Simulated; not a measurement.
# Relaxation around Sc on the Si site in SiC

Sc on the Si site in SiC, a crystal with space group P6₃mc: charge state +1, in a supercell of 108 atoms whose total spin moment was set to 2 μB. The atoms were relaxed with r²SCAN.

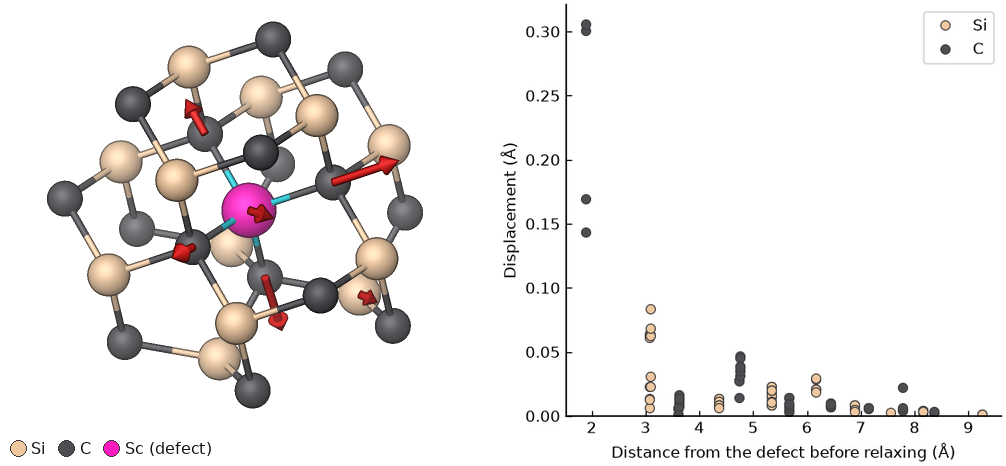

Left: the surroundings of the defect before relaxing, with arrows 5 times as long as the displacements. Right: how far each other atom moves.

The nearest neighbours of the Sc atom are four C. Their distance from it grows from 1.89 to 2.12 Å on average. Sc itself leaves the site's centre by 0.11 Å. The largest displacement of another atom is 0.31 Å; beyond 4.6 Å, half the shortest distance between a defect and its periodic image, no atom moves by more than 0.05 Å.

Measured cost: 16 min on 4 threads of Arm Neoverse V1, shared host (relaxation of atoms, r2SCAN, spin-polarised, ScSi53C54, 108 atoms, charge +1, k-mesh 1×1×1, cutoff 500 eV).
